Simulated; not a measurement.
# Relaxation around H on the O site in In₂O₃

H on the O site in In₂O₃, a crystal with space group R3̄c: charge state +2, in a supercell of 80 atoms whose total spin moment was set to 1 μB. The atoms were relaxed with r²SCAN.

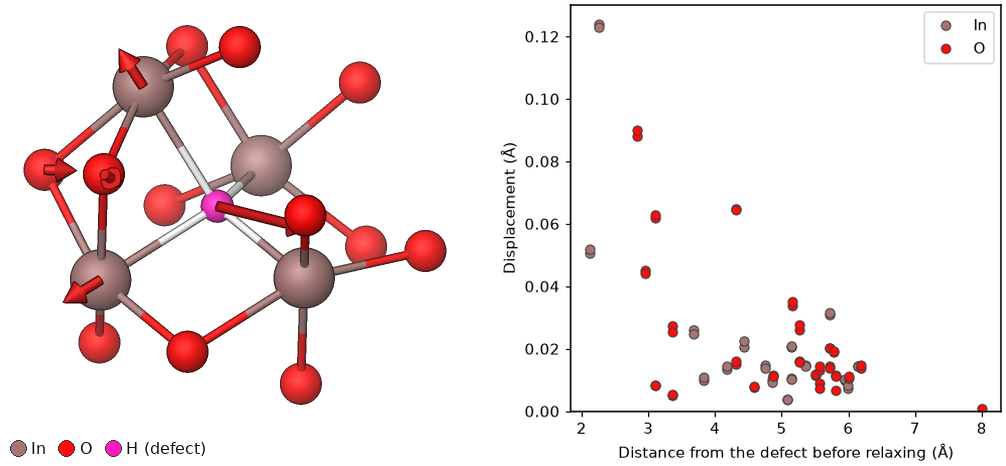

Left: the surroundings of the defect before relaxing, with arrows 6 times as long as the displacements. Right: how far each other atom moves.

The nearest neighbours of the H atom are four In. Some of them move toward it and others away: In from 2.13–2.26 Å to 2.04–2.58 Å. H itself leaves the site's centre by 0.27 Å. The largest displacement of another atom is 0.12 Å; beyond 5.5 Å, half the shortest distance between a defect and its periodic image, no atom moves by more than 0.04 Å.

The run (relaxation of atoms, r2SCAN, spin-polarised, In32HO47, 80 atoms, charge +2, k-mesh 1×1×1, cutoff 500 eV) took 11 min on 4 threads of Arm Neoverse V2, shared host.
